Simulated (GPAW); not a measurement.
## A GW run on BiOCl (P4/nmm) in GPAW, with inputs changed

Aim: change inputs of a GW run on BiOCl (P4/nmm) and see what moves.

Method: LDA and many-body steps on it, plane waves, in GPAW 26.7.0.

## 1. Set-up

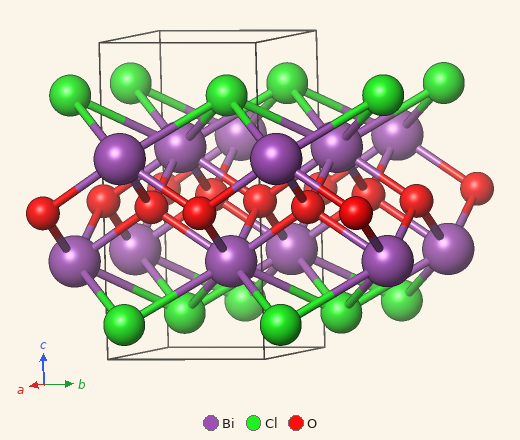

Start, viewed slightly off an axis; bismuth purple, chlorine green, oxygen red. 2×2×1 cells are drawn. Some periodic images of atoms are drawn too.

Coordinates:

```xyz
6
Lattice="3.8855 0.0000 0.0000 0.0000 3.8855 0.0000 0.0000 0.0000 7.3489" Properties=species:S:1:pos:R:3 pbc="T T T"
Bi    1.9428    0.0000    2.4181
Bi    0.0000    1.9428    4.9308
Cl    0.0000    1.9428    1.0818
Cl    1.9428    0.0000    6.2671
O     0.0000    0.0000    3.6744
O     1.9428    1.9428    3.6744
```

The cell and positions come from the Crystallography Open Database and are kept as given unless a step says otherwise. Spin-orbit coupling is left out unless a step names it.

## 2. Base

This step: GPAW 26.7.0; G0W0 on LDA, plane waves, PAW.

Now the one-shot GW correction: screening in the RPA, then the self-energy of the levels asked for.

run.py

```python
import json
import numpy as np
from gpaw.mpi import world
from gpaw.response.g0w0 import G0W0

gw = G0W0('full.gpw',
    filename='gw',
    kpts=[0, 1, 7],
    bands=(26, 30),
    ecut=75,
    nbands=163,
    integrate_gamma='WS',
    ppa=True)
gw.calculate()
res = {mode: {k: v for k, v in r.items() if k != 'sigma_eskwn'}
       for mode, r in gw.all_results.items()}

if world.rank == 0:
    with open('result.json', 'w') as f:
        json.dump(res, f, default=lambda x: x.tolist())
```

Started as:

```
mpirun -n 4 gpaw python run.py
```

Numbers of over 12 decimals in the logs are rounded to 6 here.

What it wrote:

```text
Using integrator: PointIntegrator
FrequencyGridDescriptor(from 0.000+0.000j to 0.000+27.211j eV, 2 points)
Nonperiodic BCs:  [False False False]
Using integrator: PointIntegrator
FrequencyGridDescriptor(from 0.000+0.000j to 0.000+27.211j eV, 2 points)
Nonperiodic BCs:  [False False False]
  ___  _ _ _
 |   || | | |
 | | || | | |
 |__ ||_____|
 |___|

BZ k-points: Symmetries present (total): 8

  [... matrices ...]
32 k-points: 4 x 4 x 2 Monkhorst-Pack grid + [1/8,1/8,1/4]
12 k-points in the irreducible part of the Brillouin zone
       k-points in crystal coordinates                weights
   0:     0.00000000    0.00000000    0.00000000          1/32
   1:     0.00000000    0.00000000    0.50000000          1/32
   2:     0.25000000    0.00000000    0.00000000          4/32
   3:     0.25000000    0.00000000    0.50000000          4/32
   4:     0.25000000    0.25000000    0.00000000          4/32
   5:     0.25000000    0.25000000    0.50000000          4/32
   6:     0.50000000    0.00000000    0.00000000          2/32
   7:     0.50000000    0.00000000    0.50000000          2/32
   8:     0.50000000    0.25000000    0.00000000          4/32
   9:     0.50000000    0.25000000    0.50000000          4/32
          ...
  11:     0.50000000    0.50000000    0.50000000          1/32

Distributing spins, k-points and bands (1 x 3 x 4) over 4 processes
Number of blocks: 1

Quasi particle states:
k-points (IBZ indices): [0, 1, 7]
Band range: (26, 30)
  [... matrices ...]
Computational parameters:
Plane wave cut-off: 75 eV
Number of bands: 163
Coulomb cutoff: None
Broadening: 0.1 eV

fxc modes: GW
Kernel: RPA
Using Godby-Needs plasmon-pole approximation:
  Fitting energy: i*E0, E0 = 1.000 Hartree
Summing all q:

Calculating screened Coulomb potential
No Coulomb truncation
FrequencyGridDescriptor(from 0.000+0.000j to 0.000+27.211j eV, 2 points)
Removing empty qpoint cache files...

Calculating chi0 body with:
    Ground state adapter containing:
    Number of spins: 1
    Number of kpoints: 32
    Number of irreducible kpoints: 12
    Number of completely occupied states: 28
    Number of partially occupied states: 28
    Occupied states memory: 10.3359375 M / cpu

    Linear response parametrization:
    q_c: [0.0, 0.0, 0.0]
    Number of frequency points: 2
    Planewave cutoff: 75.0
    Number of bands: 163
    Number of planewaves: 167
    Broadening (eta): 1e-06
    comm.size: 4
    kncomm.size: 4
    blockcomm.size: 1

    Memory estimate of potentially large arrays:
        chi0_wGG: 0.851105 M / cpu
Integrating chi0 body.

Symmetries of q_c:
    Direct symmetries (Uq -> q): 8
    Indirect symmetries (TUq -> q): 8
In total 16 allowed symmetries.

  [... matrices ...]
12 groups of equivalent kpoints. 62.5% reduction.

Integral kind: response function
Integrating chi0 head and wings.

Symmetries of q_c:
    Direct symmetries (Uq -> q): 8
    Indirect symmetries (TUq -> q): 8
In total 16 allowed symmetries.

  [... matrices ...]
12 groups of equivalent kpoints. 62.5% reduction.

Integral kind: response function wings

Calculating chi0 body with:
    Ground state adapter containing:
    Number of spins: 1
    Number of kpoints: 32
    Number of irreducible kpoints: 12
    Number of completely occupied states: 28
    Number of partially occupied states: 28
    Occupied states memory: 10.3359375 M / cpu

    Linear response parametrization:
[... the further q-points ...]

Results:
f:      Occupation numbers
eps:     KS-eigenvalues [eV]
vxc:     KS vxc [eV]
exx:     Exact exchange [eV]
sigma:   Self-energies [eV]
dsigma:  Self-energy derivatives
Z:       Renormalization factors
qp:      QP-energies [eV]

k-point 0 (0): (0.000, 0.000, 0.000)                GW
band       f     eps     vxc     exx   sigma  dsigma       Z      qp
                                                                   GW
  26   1.000   3.741 -17.346 -21.226   3.500  -0.283   0.779   3.446
  27   1.000   3.957 -18.343 -21.493   3.122  -0.277   0.783   3.935
  28   0.000   7.714 -15.414 -10.974  -3.202  -0.210   0.826   8.738
  29   0.000   8.391 -15.398 -10.947  -3.106  -0.217   0.821   9.496

k-point 1 (1): (0.000, 0.000, 0.500)                GW
band       f     eps     vxc     exx   sigma  dsigma       Z      qp
                                                                   GW
  26   1.000   4.333 -19.862 -23.587   3.849  -0.296   0.772   4.429
  27   1.000   4.390 -17.592 -21.050   2.947  -0.266   0.790   3.986
[...]
k-point 2 (7): (0.500, 0.000, 0.500)                GW
band       f     eps     vxc     exx   sigma  dsigma       Z      qp
                                                                   GW
[...]
27   1.000   4.676 -18.743 -21.755   2.935  -0.269   0.788   4.615
  28   0.000   9.016 -15.444 -10.931  -3.172  -0.224   0.817  10.110
  29   0.000   9.016 -15.444 -10.931  -3.172  -0.224   0.817  10.111
```

Run time: 1.8 min. Hardware: 4 MPI ranks of Arm Neoverse V2, shared host; peak memory 2.4 GiB.

Numbers from this step:

```
G0W0 gap on the points computed              : 3.502 eV
least direct G0W0 gap on the computed points : 3.689 eV
Z at the valence top                         : 0.7882
Z at the conduction bottom                   : 0.8292
starting gap on the mesh                     : 2.538 eV
k of the valence top                         : 0.5, 0, 0.5
k of the conduction bottom                   : 0, 0, 0.5
```

The gap on the mesh goes from 2.54 eV to 3.50 eV, a correction of +0.96 eV.

## 3. Point off the mesh

run.py, as its differences from that of step 2:

```diff
@@ -7,6 +7,6 @@
     filename='gw',
-    kpts=[0, 1, 7],
+    kpts=[[0.137, 0.291, 0]],
     bands=(26, 30),
-    ecut=75,
-    nbands=163,
+    ecut=100,
+    nbands=251,
     integrate_gamma='WS',
```

Started as:

```
mpirun -n 4 gpaw python run.py
```

What it wrote:

```text

--- the script ended with ---
ValueError: Could not find k-point: [0.137, 0.291, 0]
```

Elapsed: 12 s, on 4 MPI ranks; peak memory 0.66 GiB.

The run stopped with an error after 12 s.

The program's words: ValueError: Could not find k-point: [0.137, 0.291, 0]

The fault put into this input: point off the mesh.

## 4. Side by side

Times are wall times on 4 MPI ranks of Arm Neoverse V2, shared host, good to a factor of about two.

```csv
run,mesh,bands,screening cutoff (eV),DFT gap (eV),gap on the mesh (eV),direct (eV),time
base,4×4×2,163,75,2.538,3.502,3.689,1.8 min
```

## 5. Summary of results

| Quantity | Value |
| --- | --- |
| base | 3.502 eV |
| known limits | not at the basis limit; no spin-orbit coupling; coarse k mesh |

Bands and cutoff are finite, so the gap is not at the basis limit. The miss can reach some tenths of an eV and take either sign; the mesh is an error of its own. These stock PAW sets were not made for GW. In the G0W0 run levels were corrected at 3 k points alone, so a gap called «on the mesh» is the least over those, and an edge elsewhere would be missed. A denser mesh or path gives a starting gap of 2.46 eV: the GW mesh misses a band edge, so its gaps are not the fundamental one. The 4×4×2 mesh is coarse for this cell, which bears on the long-range parts of exchange and screening. Where an edge is built on 6p states of lead, bismuth or thallium, scalar-relativistic gaps usually stand too wide, by a few tenths to over one eV. The many-body steps are scalar-relativistic: spin-orbit coupling is not in them.

[Paths, hosts, dates, memory and timing lines, banners, echoed tables and standing remarks are left out of the program output.]

[Logs are printed without paths, hosts, clocks, repeated set-up lines and the standing remarks that a program may print on its own settings, such as how far it seeks lower states.]

[Runs of the session that timed out or met a known fault of the program may be left out.]

[Hosts, paths, dates, database ids (printed as entryN), source tags and the programs' standing remarks are cut or masked in the printed files.]
